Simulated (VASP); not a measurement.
## Sb2Os: cell size against the level of theory

How close do the usual functionals, with and without dispersion, come to the cell of Sb2Os? The levels: PBEsol, LDA, PBE, r2SCAN and PBEsol + D3(BJ). The start is a cell from a database of measured crystal structures.

Program: VASP 6.6.1. Level of theory: PBEsol; plane waves and PAW (Sb, Os), in the first sound run; inputs show where later runs differ. Results are calculated unless marked as measured.

## 1. Set-up

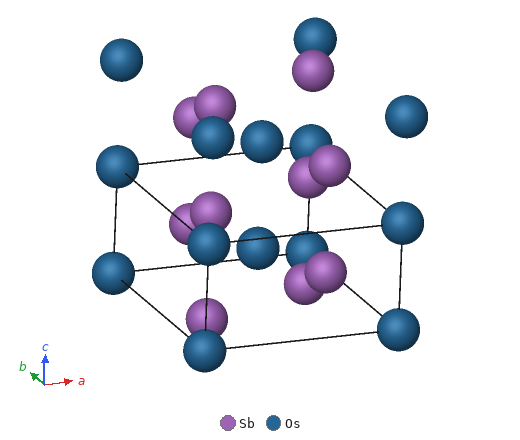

The cell as given, slightly off an axis (antimony purple, osmium blue). 1×1×2 cells are drawn. Some periodic images of atoms are drawn too.

Coordinates:

```
Sb Os
1.0
     5.93810    0.00000    0.00000
     0.00000    6.69610    0.00000
     0.00000    0.00000    3.20440
Sb Os
4 2
Direct
  0.18045 0.35889 0.00000
  0.81955 0.64111 0.00000
  0.68045 0.14111 0.50000
  0.31955 0.85889 0.50000
  0.00000 0.00000 0.00000
  0.50000 0.50000 0.50000
```

## 2. Relaxation with PBEsol

The start need not lie at this functional's minimum. ISIF = 3 frees volume, shape and positions, and EDIFFG sets the threshold on forces and stress at which the search stops. PBEsol restores the gradient expansion of exchange and is tuned for the cells of solids.

File INCAR:

```
SYSTEM = Sb2Os
PREC = Accurate
ENCUT = 520
EDIFF = 1E-06
NELM = 100
ISMEAR = -1
SIGMA = 0.05
LREAL = .FALSE.
ALGO = Normal
GGA = PS
NBANDS = 24
LASPH = .TRUE.
LORBIT = 11
LWAVE = .FALSE.
LCHARG = .FALSE.
KPAR = 2
IBRION = 2
NSW = 60
ISIF = 3
EDIFFG = -0.01
```

File POSCAR:

```
Sb2Os
1.0
    5.9381000000      0.0000000000      0.0000000000
    0.0000000000      6.6961000000      0.0000000000
    0.0000000000      0.0000000000      3.2044000000
Sb Os
4 2
Direct
    0.1804500000      0.3588900000      0.0000000000
    0.8195500000      0.6411100000      0.0000000000
    0.6804500000      0.1411100000      0.5000000000
    0.3195500000      0.8588900000      0.5000000000
    0.0000000000      0.0000000000      0.0000000000
    0.5000000000      0.5000000000      0.5000000000
```

File KPOINTS:

```
Automatic mesh
0
Gamma
4 4 7
0 0 0
```

The projector-augmented-wave data sets are Sb and Os (PBE family, release 64).

The run is started by

```
mpirun -np 2 vasp_std
```

What it wrote:

```text
[banner, memory and clock lines left out]
running    2 mpi-ranks, on    1 nodes
 distrk:  each k-point on    1 cores,    2 groups
 distr:  one band on    1 cores,    1 groups

 POSCAR found type information on POSCAR SbOs
 POSCAR found :  2 types and       6 ions
|                                                                             |
|               ----> ADVICE to this user running VASP <----                  |
|                                                                             |
|     You enforced a specific xc type in the INCAR file but a different       |
|     [... a line on the potential file left out ...]
|     I HOPE YOU KNOW WHAT YOU ARE DOING!                                     |
|                                                                             |

 LDA part: xc-table for (Slater+PW92), standard interpolation
 POSCAR, INCAR and KPOINTS ok, starting setup
 FFT: planning ... GRIDC
 FFT: planning ... GRID_SOFT
 FFT: planning ... GRID
 WAVECAR not read
 entering main loop
       N       E                     dE             d eps       ncg     rms          rms(c)
DAV:   1     0.216093330361E+03    0.21609E+03   -0.13777E+04  1728   0.127E+03
DAV:   2    -0.244607186694E+02   -0.24055E+03   -0.22928E+03  2056   0.300E+02
DAV:   3    -0.435792726684E+02   -0.19119E+02   -0.18718E+02  2352   0.842E+01
DAV:   4    -0.439934765213E+02   -0.41420E+00   -0.41235E+00  2088   0.136E+01
DAV:   5    -0.440051703294E+02   -0.11694E-01   -0.11685E-01  2376   0.208E+00    0.167E+01
DAV:   6    -0.432687054721E+02    0.73646E+00   -0.16755E+00  2712   0.809E+00    0.696E+00
DAV:   7    -0.430209927680E+02    0.24771E+00   -0.85649E-01  2416   0.596E+00    0.475E+00
DAV:   8    -0.429415431160E+02    0.79450E-01   -0.26274E-01  2368   0.383E+00    0.298E-01
DAV:   9    -0.429415984816E+02   -0.55366E-04   -0.16073E-02  2136   0.705E-01    0.235E-01
DAV:  10    -0.429413404564E+02    0.25803E-03   -0.11642E-03  2104   0.218E-01    0.111E-01
DAV:  11    -0.429413292145E+02    0.11242E-04   -0.14679E-04  2376   0.679E-02    0.463E-02
DAV:  12    -0.429413274575E+02    0.17570E-05   -0.10872E-05  2464   0.188E-02    0.979E-03
DAV:  13    -0.429413271940E+02    0.26355E-06   -0.12345E-06  1200   0.728E-03
   1 F= -.42941327E+02 E0= -.42941073E+02  d E =-.429413E+02
 curvature:   0.00 expect dE= 0.000E+00 dE for cont linesearch  0.000E+00
 trial: gam= 0.00000 g(F)=  0.633E-02 g(S)=  0.478E-02 ort = 0.000E+00 (trialstep = 0.100E+01)
 search vector abs. value=  0.111E-01
 bond charge predicted
       N       E                     dE             d eps       ncg     rms          rms(c)
DAV:   1    -0.429490126589E+02   -0.76852E-02   -0.40638E-01  1816   0.363E+00    0.575E-01
DAV:   2    -0.429459152742E+02    0.30974E-02   -0.25768E-02  2416   0.121E+00    0.194E-01
DAV:   3    -0.429450253546E+02    0.88992E-03   -0.22940E-03  2256   0.353E-01    0.126E-01
DAV:   4    -0.429446915344E+02    0.33382E-03   -0.12077E-03  2168   0.195E-01    0.284E-02
DAV:   5    -0.429446960366E+02   -0.45022E-05   -0.13544E-04  2072   0.887E-02    0.263E-02
DAV:   6    -0.429446947911E+02    0.12455E-05   -0.68237E-06  2080   0.182E-02    0.940E-03
DAV:   7    -0.429446941569E+02    0.63424E-06   -0.12228E-06  1048   0.794E-03
   2 F= -.42944694E+02 E0= -.42944436E+02  d E =-.336696E-02
[...]
3 F= -.42945286E+02 E0= -.42945030E+02  d E =-.395887E-02
[...]
4 F= -.42946221E+02 E0= -.42945962E+02  d E =-.934697E-03
[...]
5 F= -.42946393E+02 E0= -.42946135E+02  d E =-.110692E-02
[...]
6 F= -.42946426E+02 E0= -.42946168E+02  d E =-.325868E-04
 trial-energy change:   -0.000033  1 .order   -0.000050   -0.000587    0.000487
 step:   0.4651(harm=  0.4867)  dis= 0.00073  next Energy=   -42.946544 (dE=-0.151E-03)
 bond charge predicted
       N       E                     dE             d eps       ncg     rms          rms(c)
DAV:   1    -0.429467150181E+02   -0.28936E-03   -0.66605E-03  1800   0.467E-01    0.101E-01
DAV:   2    -0.429465810744E+02    0.13394E-03   -0.74361E-04  2424   0.216E-01    0.343E-02
DAV:   3    -0.429465525604E+02    0.28514E-04   -0.86175E-05  2328   0.700E-02    0.179E-02
DAV:   4    -0.429465438854E+02    0.86750E-05   -0.36846E-05  2072   0.321E-02    0.433E-03
DAV:   5    -0.429465439486E+02   -0.63168E-07   -0.35051E-06  1712   0.148E-02
   7 F= -.42946544E+02 E0= -.42946286E+02  d E =-.150958E-03
 curvature:  -0.31 expect dE=-0.938E-05 dE for cont linesearch -0.165E-06
 trial: gam= 0.01020 g(F)=  0.237E-05 g(S)=  0.275E-04 ort = 0.212E-04 (trialstep = 0.805E+00)
 search vector abs. value=  0.304E-04
 reached required accuracy - stopping structural energy minimisation
```

It took 89 s on 2 MPI ranks of Intel Xeon 6975P-C (Granite Rapids), shared host; peak memory 0.6 GiB.

The logs omit lines about the potential files and the build; timing stands in the text.

OUTCAR, selected parts (step 2):

```text
ion  position               nearest neighbor table
   1  0.180  0.359  0.000-   5 2.63   6 2.66   6 2.66   2 2.86   3 3.68   3 3.68   3 3.68   3 3.68

  LATTYP: Found a simple orthorhombic cell.
 ALAT       =     3.2044000000
 B/A-ratio  =     1.8531082262
 C/A-ratio  =     2.0896579703

 Subroutine GETGRP returns: Found  8 space group operations
 (whereof  4 operations were pure point group operations)

The static configuration has the point symmetry C_2h.
 The point group associated with its full space group is D_2h.

 Found     36 irreducible k-points:

   k-points           NKPTS =     36   k-points in BZ     NKDIM =     36   number of bands    NBANDS=     24

   dimension x,y,z NGX =    48 NGY =   50 NGZ =   24
   dimension x,y,z NGXF=    96 NGYF=  100 NGZF=   48

   ENCUT  =  520.0 eV  38.22 Ry    6.18 a.u.  11.04 12.45  5.96*2*pi/ulx,y,z

   NELECT =      36.0000    total number of electrons

 k-points in reciprocal lattice and weights: Automatic mesh
   0.00000000  0.00000000  0.00000000       0.009
   0.25000000  0.00000000  0.00000000       0.018
   0.50000000  0.00000000  0.00000000       0.009
   0.00000000  0.25000000  0.00000000       0.018
   0.25000000  0.25000000  0.00000000       0.036
   0.50000000  0.25000000  0.00000000       0.018
   0.00000000  0.50000000  0.00000000       0.009
   0.25000000  0.50000000  0.00000000       0.018
   0.50000000  0.50000000  0.00000000       0.009
[...]
0.25000000  0.50000000  0.42857143       0.036
   0.50000000  0.50000000  0.42857143       0.018

 average (electrostatic) potential at core
       1 -83.5283       2 -83.5283       3 -83.5283       4 -83.5283       5 -42.6091
       6 -42.6091

 E-fermi :   8.7500

 k-point     1 :       0.0000    0.0000    0.0000
  band No.  band energies     occupation
    ...
     14       6.9108      2.00000
     15       7.4278      2.00000
     16       8.1275      1.99999
     17       8.1670      1.99998
     18       8.1673      1.99998
     19      10.8181      0.00000
     20      11.0500      0.00000
     21      12.0175      0.00000
     22      12.5128      0.00000
     23      13.0977      0.00000
    ...

 k-point     2 :       0.2500    0.0000    0.0000
  band No.  band energies     occupation
    ...
     14       6.9260      2.00000
     15       7.8933      2.00000
     16       7.9660      2.00000
     17       8.0575      2.00000
     18       8.1134      1.99999
     19      11.0809      0.00000
     20      11.4008      0.00000
     21      11.5152      0.00000
     22      12.4288      0.00000
     23      13.4762      0.00000
    ...

 k-point     3 :       0.5000    0.0000    0.0000
  band No.  band energies     occupation
    ...
     14       6.8464      2.00000
     15       7.8189      2.00000
     16       7.8189      2.00000
     17       8.0340      2.00000
     18       8.0340      2.00000
     19      11.5575      0.00000
     20      11.5575      0.00000
     21      12.8296      0.00000
     22      12.8296      0.00000
     23      13.0176      0.00000
    ...

  Total       -0.0324577      0.0016127      0.0485722      0.0000000      0.0000000      0.0000000
  in kB       -0.4074181      0.0202435      0.6096912      0.0000000      0.0000000      0.0000000
  external PRESSURE =       0.0741722 kB  Pullay stress =       0.0000000 kB

  energy-cutoff  :      520.00
  volume of cell :      127.64
      direct lattice vectors                 reciprocal lattice vectors
     5.958198749  0.000000000  0.000000000     0.167835959  0.000000000  0.000000000
    -0.000000000  6.687452266  0.000000000    -0.000000000  0.149533778  0.000000000
     0.000000000  0.000000000  3.203412816     0.000000000  0.000000000  0.312167072

 POSITION                                       TOTAL-FORCE (eV/Angst)
 -----------------------------------------------------------------------------------
      1.07997      2.38992      0.00000         0.000844     -0.003400      0.000000
      4.87823      4.29753      0.00000        -0.000844      0.003400      0.000000
      4.05907      0.95381      1.60171         0.000844      0.003400      0.000000
      1.89913      5.73365      1.60171        -0.000844     -0.003400      0.000000
     -0.00000      0.00000      0.00000         0.000000      0.000000      0.000000
      2.97910      3.34373      1.60171        -0.000000      0.000000      0.000000
 -----------------------------------------------------------------------------------
    total drift:                               -0.000000     -0.000000      0.000000

  FREE ENERGIE OF THE ION-ELECTRON SYSTEM (eV)
  ---------------------------------------------------
  free  energy   TOTEN  =       -42.9465439486 eV

  energy  without entropy=      -42.9460285629  energy(sigma->0) =      -42.94628626

 reached required accuracy - stopping structural energy minimisation

 total charge
# of ion       s       p       d       tot
------------------------------------------
    1        1.134   1.254   0.079   2.466
    2        1.134   1.254   0.079   2.466
    3        1.134   1.254   0.079   2.466
    4        1.134   1.254   0.079   2.466
    5        0.548   0.582   6.211   7.340
    6        0.548   0.582   6.211   7.340
--------------------------------------------------
tot          5.629   6.180  12.737  24.546

[... 3 further parts left out ...]
```

The gap is read on the k-mesh alone, so it is an upper bound where the band edges lie off the mesh. The PAW data sets were made with PBE, which is usual practice but a small mismatch for other functionals. The run keeps the 8 symmetry operations of its start, so it cannot find a distortion of lower symmetry.

Relaxation path:

```
step  energy less that of the first step (eV)  largest force (eV/Å)  pressure (GPa)  volume (Å³)
   1                                   0.0000                0.1811            0.26       127.41
   2                                  -0.0034                0.0796           -0.48       128.04
   3                                  -0.0040                0.0864           -0.28       127.86
   4                                  -0.0049                0.0124            0.32       127.38
   5                                  -0.0051                0.0163            0.16       127.52
   6                                  -0.0051                0.0120           -0.12       127.75
   7                                  -0.0052                0.0035            0.01       127.64
```

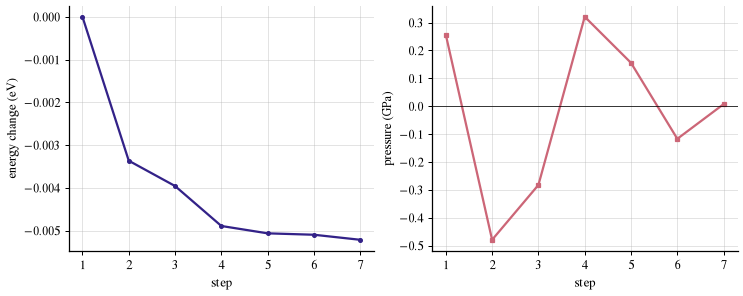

Energy and pressure along the relaxation.

```
conventional cell, symmetrised  before  after  change
                         a (Å)   5.938  5.958  +0.3 %
                         b (Å)   6.696  6.687  -0.1 %
                         c (Å)   3.204  3.203  -0.0 %
              volume (Å³/atom)   21.24  21.27  +0.2 %
```

The atoms that moved most (Å, as changes of fractional coordinates times the final cell):

```
atom      dx      dy     dz  length
 Sb2  -0.005   0.010  0.000   0.011
 Sb4  -0.005  -0.010  0.000   0.011
 Sb3   0.005   0.010  0.000   0.011
 Sb1   0.005  -0.010  0.000   0.011
```

The relaxed structure:

```xyz
6
Lattice="5.9582 0.0000 0.0000 0.0000 6.6875 0.0000 0.0000 0.0000 3.2034" Properties=species:S:1:pos:R:3 pbc="T T T"
Sb    1.0800    2.3899    0.0000
Sb    4.8782    4.2975    0.0000
Sb    4.0591    0.9538    1.6017
Sb    1.8991    5.7336    1.6017
Os    0.0000    0.0000    0.0000
Os    2.9791    3.3437    1.6017
```

Numbers from this step:

* electrons: 36
* bands: 24
* irreducible k points: 36
* symmetry operations: 8
* free energy (TOTEN): -42.95 eV
* energy at zero smearing: -42.95 eV
* Fermi energy: 8.75 eV
* pressure: 0.007417 GPa
* metallic: no
* valence top at k: 0.5, 0.5, 0.4286
* conduction bottom at k: 0, 0, 0.2857
* least direct gap at k: 0, 0.25, 0.2857
* SCF cycles over all ionic steps: 48
* gap on the k-mesh: 0.4304 eV
* least direct gap on the k-mesh: 0.7879 eV

It ends with a largest force of 0.004 eV/Å and a pressure of 0.01 GPa. The volume lies +0.2 % from that of the database's start. The conventional cell has a = 5.958, b = 6.687 and c = 3.203 Å.

(Part 1 of 3 ends here.)

[Lines on the potential files, build, host, timing and source positions are cut from VASP's logs without a mark.]

[Logs are printed without paths, hosts, clocks, repeated set-up lines and the standing remarks that a program may print on its own settings, such as how far it seeks lower states.]

[Hosts, paths, dates, database ids (printed as entryN), source tags and the programs' standing remarks are cut or masked in the printed files.]

[A measured line is paired with the nearest computed mode of its activity, which favours agreement.]

[In band tables of VASP the shares of atoms and orbitals are scaled to a sum of 1 inside the atoms' spheres.]
